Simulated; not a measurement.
Molecular dynamics of C5H12AlClN2 (part 1 of 3)

The run: molecular dynamics of C5H12AlClN2. Method and program: RKS revPBE-d4/6-31G*.

The geometry comes from this level: PBE0-D4/def2-TZVP. Figures and captions count atoms from 1; the log counts them from 0 in places.

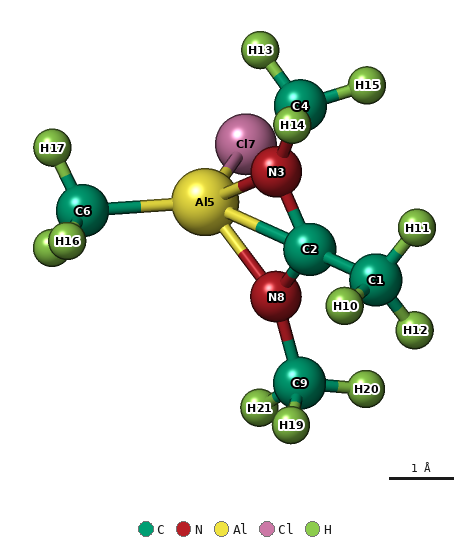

Figure 1. The structure as given in the input (ball-and-stick view, seen at a tilt; atoms are numbered from 1 in the order of the input). Sticks mark near contacts.

Results in brief:

| quantity | value |
| --- | --- |
| outcome | finished |
| mean temperature over the second half | 699 K |
| trajectory | 20 steps, 10 fs |
| ensemble | nve |
| temperature in the input | 1500 K |
| time step | 0.5 fs |
| potential energy (last step) | −27477.0215 eV |
| mean-field energy (last step) | −27475.3990 eV |
| dispersion energy (last step) | −1.6225 eV |
| SCF solution under orbital rotations (last step) | stable |
| largest force (length of the vector) (last step) | 4.147 eV/Å |
| dipole moment (last step) | 6.57 D |
| hardware | 4 CPU threads, shared host |
| wall time | 52 s (CPU time 3.2 min) |
| peak memory | 1.1 GiB |

Remarks:

So short a trajectory is not equilibrated.

The input:
```yaml
crystal:
  periodic: [false, false, false]
  atoms:
    - {symbol: C, position_ang: [-0.673264, -2.145799, -0.094976]}
    - {symbol: C, position_ang: [-0.161255, -0.751071, -0.192173]}
    - {symbol: N, position_ang: [1.031545, -0.358152, 0.233917]}
    - {symbol: C, position_ang: [2.005179, -1.233162, 0.819326]}
    - {symbol: Al, position_ang: [0.630628, 1.437044, -0.314046]}
    - {symbol: C, position_ang: [0.406444, 2.801530, 1.055738]}
    - {symbol: Cl, position_ang: [1.696635, 2.014701, -2.069690]}
    - {symbol: N, position_ang: [-0.842550, 0.267982, -0.697965]}
    - {symbol: C, position_ang: [-2.161358, 0.161015, -1.251037]}
    - {symbol: H, position_ang: [-1.165142, -2.287954, 0.871816]}
    - {symbol: H, position_ang: [0.141375, -2.866092, -0.163911]}
    - {symbol: H, position_ang: [-1.403611, -2.351188, -0.876588]}
    - {symbol: H, position_ang: [2.864704, -0.643604, 1.137295]}
    - {symbol: H, position_ang: [1.622547, -1.758524, 1.702010]}
    - {symbol: H, position_ang: [2.372178, -1.984432, 0.109522]}
    - {symbol: H, position_ang: [-0.149294, 2.423979, 1.919225]}
    - {symbol: H, position_ang: [1.373066, 3.166234, 1.416509]}
    - {symbol: H, position_ang: [-0.132841, 3.671174, 0.667945]}
    - {symbol: H, position_ang: [-2.886633, -0.243509, -0.535677]}
    - {symbol: H, position_ang: [-2.187286, -0.463979, -2.151819]}
    - {symbol: H, position_ang: [-2.505566, 1.154209, -1.538421]}
basis:
  gaussian: {orbitals: "6-31G*"}
hamiltonian: {xc: {name: revPBE}, dispersion: d4}
md: {timestep: 0.5 fs, n_steps: 20, ensemble: nve, temperature: 1500, initial_velocities: maxwell_boltzmann, seed: 878}
```

Run as:
```bash
dft run in.yaml --threads 4 --pin off --events-out ev --progress --plain --max-ram 46080MiB --backend cpu
```

The program's output:
```
Functional definition: revPBE
  name "revPBE"
  cite "Zhang & Yang, Phys. Rev. Lett. 80, 890 (1998) doi:10.1103/PhysRevLett.80.890"
  cite "Perdew, Burke & Ernzerhof, Phys. Rev. Lett. 77, 3865 (1996) doi:10.1103/PhysRevLett.77.3865"
  parameter kappa = 1.245
  parameter beta = 0.06672455060314922
  exchange = pbe_x(kappa = kappa, mu = beta*pi^2/3)
  correlation = pbe_c(beta = beta)
2150 factors; their error is unknown
mean field evaluation 1: about -27458.2186 eV, gradient 9.0e1 eV
mean field evaluation 2: about -27435.5022 eV, gradient 1.3e2 eV
mean field evaluation 4: about -27476.9273 eV, gradient 8.6e0 eV
mean field evaluation 8: about -27477.0891 eV, gradient 1.9e-1 eV
mean field evaluation 16: about -27476.9640 eV, gradient 3.4e-3 eV
mean field -27476.96404535 eV, -1009.7598041115 hartree, gradient 1.6e-5 eV, S^2 0.000000; 0 other end points of the search recorded, 0 dependent functions left out
the calculation of the forces begins
reference -27476.96409567 eV, -1009.7598059606 hartree; 43, 43 occupied and 124, 124 virtual orbitals, 2150 factors
md step     0: t =     0.00 fs  T =  1500.0 K  F+E_penalty+E_count = -27478.63115506 eV  E_kin = 3.683910 eV  conserved = -27474.94724509 eV  (31 SCF iters)
these checks for a lower state are left out or cut short: starts, cluster_reference, orbital_swaps, neighbouring_geometries, increment
2150 factors; their error is unknown
mean field -27476.89284831 eV, -1009.7571876683 hartree, gradient 1.2e-5 eV, S^2 0.000000; 0 other end points of the search recorded, 0 dependent functions left out
[... from here on the field's lines of each further geometry are left out, up to the last ...]
md step     1: t =     0.50 fs  T =  1470.5 K  F+E_penalty+E_count = -27478.55724022 eV  E_kin = 3.611407 eV  conserved = -27474.94583356 eV  (33 SCF iters, 3 dispersion substeps)
md step     2: t =     1.00 fs  T =  1381.2 K  F+E_penalty+E_count = -27478.33406399 eV  E_kin = 3.392091 eV  conserved = -27474.94197311 eV  (32 SCF iters, 3 dispersion substeps)
md step     3: t =     1.50 fs  T =  1255.8 K  F+E_penalty+E_count = -27478.02127771 eV  E_kin = 3.084222 eV  conserved = -27474.93705527 eV  (32 SCF iters, 3 dispersion substeps)
md step     4: t =     2.00 fs  T =  1124.4 K  F+E_penalty+E_count = -27477.69462515 eV  E_kin = 2.761539 eV  conserved = -27474.93308602 eV  (32 SCF iters, 3 dispersion substeps)
md step     5: t =     2.50 fs  T =  1011.4 K  F+E_penalty+E_count = -27477.41541321 eV  E_kin = 2.483849 eV  conserved = -27474.93156462 eV  (34 SCF iters, 3 dispersion substeps)
md step     6: t =     3.00 fs  T =   926.7 K  F+E_penalty+E_count = -27477.20819121 eV  E_kin = 2.275883 eV  conserved = -27474.93230789 eV  (34 SCF iters, 3 dispersion substeps)
md step     7: t =     3.50 fs  T =   866.9 K  F+E_penalty+E_count = -27477.06276810 eV  E_kin = 2.128944 eV  conserved = -27474.93382413 eV  (34 SCF iters, 3 dispersion substeps)
md step     8: t =     4.00 fs  T =   822.7 K  F+E_penalty+E_count = -27476.95542395 eV  E_kin = 2.020593 eV  conserved = -27474.93483073 eV  (33 SCF iters, 3 dispersion substeps)
md step     9: t =     4.50 fs  T =   787.2 K  F+E_penalty+E_count = -27476.86831354 eV  E_kin = 1.933242 eV  conserved = -27474.93507116 eV  (33 SCF iters, 3 dispersion substeps)
md step    10: t =     5.00 fs  T =   757.2 K  F+E_penalty+E_count = -27476.79462691 eV  E_kin = 1.859636 eV  conserved = -27474.93499050 eV  (33 SCF iters, 3 dispersion substeps)
md step    11: t =     5.50 fs  T =   732.1 K  F+E_penalty+E_count = -27476.73308407 eV  E_kin = 1.797982 eV  conserved = -27474.93510187 eV  (32 SCF iters, 3 dispersion substeps)
md step    12: t =     6.00 fs  T =   710.6 K  F+E_penalty+E_count = -27476.68081995 eV  E_kin = 1.745220 eV  conserved = -27474.93559985 eV  (33 SCF iters, 3 dispersion substeps)
md step    13: t =     6.50 fs  T =   689.9 K  F+E_penalty+E_count = -27476.63067224 eV  E_kin = 1.694414 eV  conserved = -27474.93625808 eV  (34 SCF iters, 3 dispersion substeps)
md step    14: t =     7.00 fs  T =   667.0 K  F+E_penalty+E_count = -27476.57467566 eV  E_kin = 1.638176 eV  conserved = -27474.93649942 eV  (34 SCF iters, 3 dispersion substeps)
md step    15: t =     7.50 fs  T =   642.1 K  F+E_penalty+E_count = -27476.51260706 eV  E_kin = 1.576954 eV  conserved = -27474.93565318 eV  (34 SCF iters, 3 dispersion substeps)
md step    16: t =     8.00 fs  T =   622.1 K  F+E_penalty+E_count = -27476.46134885 eV  E_kin = 1.527871 eV  conserved = -27474.93347806 eV  (34 SCF iters, 3 dispersion substeps)
md step    17: t =     8.50 fs  T =   621.5 K  F+E_penalty+E_count = -27476.45713243 eV  E_kin = 1.526368 eV  conserved = -27474.93076450 eV  (34 SCF iters, 3 dispersion substeps)
md step    18: t =     9.00 fs  T =   656.8 K  F+E_penalty+E_count = -27476.54236293 eV  E_kin = 1.613030 eV  conserved = -27474.92933330 eV  (35 SCF iters, 3 dispersion substeps)
md step    19: t =     9.50 fs  T =   736.0 K  F+E_penalty+E_count = -27476.73826685 eV  E_kin = 1.807449 eV  conserved = -27474.93081759 eV  (34 SCF iters, 3 dispersion substeps)
the calculation of the forces begins
reference -27475.39902081 eV, -1009.7022905203 hartree; 43, 43 occupied and 124, 124 virtual orbitals, 2150 factors
2150 factors; their error is unknown
mean field evaluation 192: about -27475.3341 eV, gradient 9.3e0 eV
mean field -27475.39896947 eV, -1009.7022886337 hartree, gradient 3.4e-5 eV, S^2 0.000000; 1 other end points of the search recorded, 0 dependent functions left out
the calculation of the forces begins
reference -27475.39902081 eV, -1009.7022905203 hartree; 43, 43 occupied and 124, 124 virtual orbitals, 2150 factors
md step    20: t =    10.00 fs  T =   849.5 K  F+E_penalty+E_count = -27477.02148606 eV  E_kin = 2.086428 eV  conserved = -27474.93505807 eV  (33 SCF iters, 3 dispersion substeps)
```

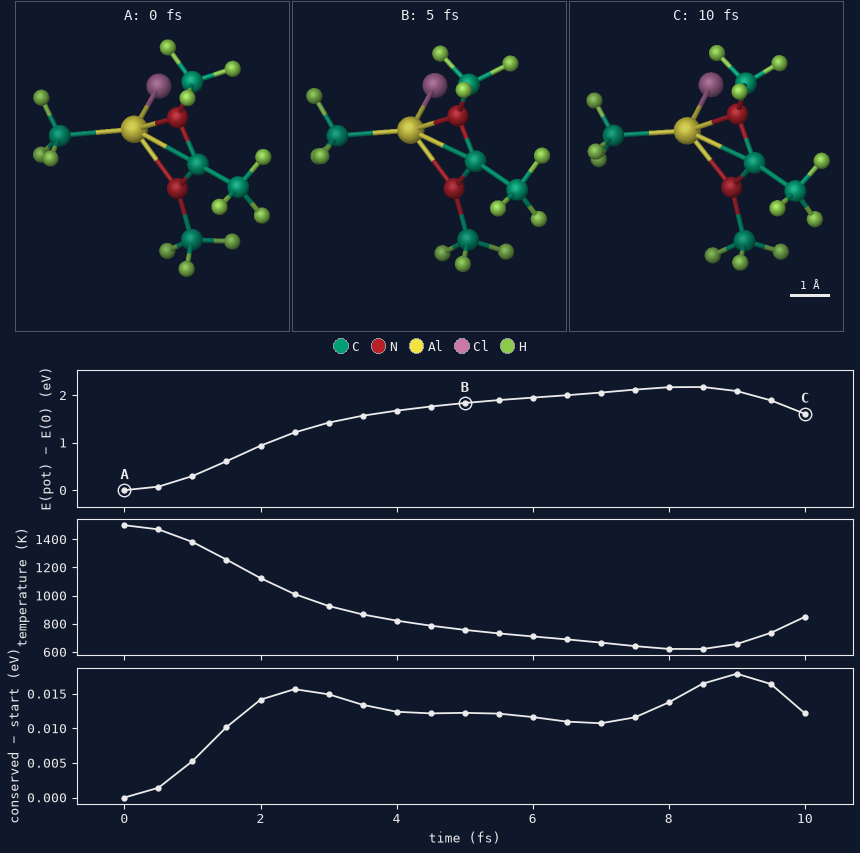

Figure 2. Frames of the molecular dynamics (ball-and-stick, seen at a tilt) above the curves, on which the letters mark them. The trajectory kept here has 21 frames over 10 fs. The temperature starts at 1500 K, ranges from 622 to 1500 K and averages 699 K over the second half. The potential energy ends 1.610 eV above its first value. The conserved quantity stays within 0.018 eV. After an unweighted best fit of the last frame on the first, the root-mean-square displacement is 0.19 Å, and H20 has moved furthest (0.31 Å).

```
Total energy: -27477.02153740 eV, -1009.7619169053 hartree
Atom 0 at    -0.767471    -2.304837    -0.015328 Å, force     1.522008     3.229701    -0.271469 eV/Å
Atom 1 at    -0.119377    -0.796624    -0.231662 Å, force    -2.294798    -0.267521    -0.342623 eV/Å
Atom 2 at     1.124339    -0.426095     0.086960 Å, force    -3.173990     0.098895    -0.131874 eV/Å
Atom 3 at     1.967705    -1.232719     0.845692 Å, force     2.132571     2.485561     2.544385 eV/Å
Atom 4 at     0.591291     1.411877    -0.238935 Å, force     1.230942     0.784261    -1.648468 eV/Å
Atom 5 at     0.406176     2.880208     0.964548 Å, force    -1.981466     0.347138    -0.973953 eV/Å
Atom 6 at     1.728758     2.055190    -2.047273 Å, force    -0.234291    -0.125685     0.444119 eV/Å
Atom 7 at    -0.812801     0.308055    -0.759449 Å, force    -0.036949    -2.689497    -0.072130 eV/Å
Atom 8 at    -2.191789     0.187256    -1.228239 Å, force    -0.358850     2.920749     0.327313 eV/Å
Atom 9 at    -1.190500    -2.487779     0.974068 Å, force    -0.064550     0.264670     0.277716 eV/Å
Atom 10 at     0.047587    -2.970458    -0.208726 Å, force     0.704061    -0.875208    -0.094757 eV/Å
Atom 11 at    -1.496347    -2.383346    -0.786940 Å, force    -1.008439    -0.381258    -0.748255 eV/Å
Atom 12 at     2.707978    -0.436531     1.073109 Å, force     0.609139    -0.646314     0.826459 eV/Å
Atom 13 at     1.788118    -1.760243     1.811236 Å, force    -1.054700     0.242943    -0.385348 eV/Å
Atom 14 at     2.509496    -1.813935     0.213237 Å, force     1.782109    -2.759543    -2.065472 eV/Å
Atom 15 at     0.009511     2.708241     1.931042 Å, force    -0.785852    -0.500230     1.484293 eV/Å
Atom 16 at     1.280647     3.410646     1.125987 Å, force     2.578812     1.092482     0.266269 eV/Å
Atom 17 at    -0.250029     3.670065     0.506505 Å, force     0.046661    -0.555395    -0.003188 eV/Å
Atom 18 at    -2.721793    -0.299184    -0.432771 Å, force    -1.080961    -0.441452     0.544865 eV/Å
Atom 19 at    -2.459624    -0.280749    -2.182513 Å, force     0.762021    -0.468176    -0.374962 eV/Å
Atom 20 at    -2.625290     1.278934    -1.346566 Å, force     0.706521    -1.756121     0.397082 eV/Å
Dipole moment:    -0.649319    -0.968290     0.716921 e Å
```

Trajectory as extended XYZ (Å, eV, eV/Å), 21 frames, from step=0 to step=20:
```
21
Properties=species:S:1:pos:R:3:forces:R:3 step=0 time_fs=0.0 energy=-27478.63115 temperature=1500.0
C    -0.6733   -2.1458   -0.0950   -0.0558  -0.1196   0.0316
C    -0.1613   -0.7511   -0.1922   -0.2605  -0.7678   0.0035
N     1.0315   -0.3582    0.2339    0.7946   0.2273   0.2847
C     2.0052   -1.2332    0.8193    0.1221  -0.0491   0.0651
Al    0.6306    1.4370   -0.3140    0.1063   0.4773   0.1099
C     0.4064    2.8015    1.0557    0.0115  -0.0820  -0.0791
Cl    1.6966    2.0147   -2.0697    0.2076   0.0882  -0.3593
N    -0.8426    0.2680   -0.6980   -0.4715   0.6507  -0.3462
C    -2.1614    0.1610   -1.2510   -0.1282   0.0363  -0.0604
H    -1.1651   -2.2880    0.8718   -0.1770  -0.0879   0.3228
H     0.1414   -2.8661   -0.1639    0.2568  -0.2721  -0.0310
H    -1.4036   -2.3512   -0.8766   -0.2470  -0.1053  -0.2622
H     2.8647   -0.6436    1.1373    0.3085   0.2151   0.1117
H     1.6225   -1.7585    1.7020   -0.1387  -0.2022   0.3087
H     2.3722   -1.9844    0.1095    0.1243  -0.2830  -0.2467
H    -0.1493    2.4240    1.9192   -0.1906  -0.1193   0.3027
H     1.3731    3.1662    1.4165    0.3252   0.1300   0.1349
H    -0.1328    3.6712    0.6679   -0.1878   0.3018  -0.1202
H    -2.8866   -0.2435   -0.5357   -0.2615  -0.1594   0.2499
H    -2.1873   -0.4640   -2.1518   -0.0186  -0.2374  -0.3167
H    -2.5056    1.1542   -1.5384   -0.1198   0.3585  -0.1036
21
Properties=species:S:1:pos:R:3:forces:R:3 step=1 time_fs=0.5 energy=-27478.55724 temperature=1470.5
C    -0.6801   -2.1560   -0.0894    0.1819   0.0684  -0.4062
C    -0.1493   -0.7507   -0.1916   -1.3574  -0.9566  -0.3186
N     1.0356   -0.3629    0.2256    0.8723   0.3208   0.4325
C     1.9963   -1.2319    0.8226    0.7915  -0.4842  -0.9727
Al    0.6283    1.4352   -0.3095    0.1358   0.5142  -0.0791
C     0.4048    2.8039    1.0472    0.6371  -0.1233   0.8007
Cl    1.6982    2.0167   -2.0686    0.1785   0.0685  -0.2905
N    -0.8433    0.2716   -0.7011   -0.0343   0.3223  -0.2446
C    -2.1612    0.1647   -1.2512   -0.0808  -1.0516   0.5566
H    -1.1674   -2.2987    0.8783   -0.1746  -0.0864   0.3318
H     0.1528   -2.8693   -0.1678   -0.0621  -0.1399  -0.0123
H    -1.4194   -2.3502   -0.8851    0.0932  -0.0550   0.0935
H     2.8358   -0.6220    1.1212    0.6835   0.3126   0.2461
H     1.6537   -1.7569    1.7033   -0.4664  -0.4179   0.6533
H     2.3934   -1.9915    0.0906   -0.1965   0.2776   0.3559
H    -0.1488    2.4360    1.9356    0.0620   0.0240  -0.0872
H     1.3898    3.1946    1.4127   -0.3617  -0.1973  -0.1349
H    -0.1311    3.6664    0.6670   -0.3872   0.5579  -0.2764
H    -2.8733   -0.2542   -0.5155   -0.1408  -0.0025  -0.0268
H    -2.2195   -0.4420   -2.1593    0.1322  -0.4306  -0.3533
H    -2.5009    1.1268   -1.5332   -0.5063   1.4789  -0.2680
```

Hardware used: 4 threads of AMD EPYC 7R13. The machine was shared with other jobs. The program was a development build.
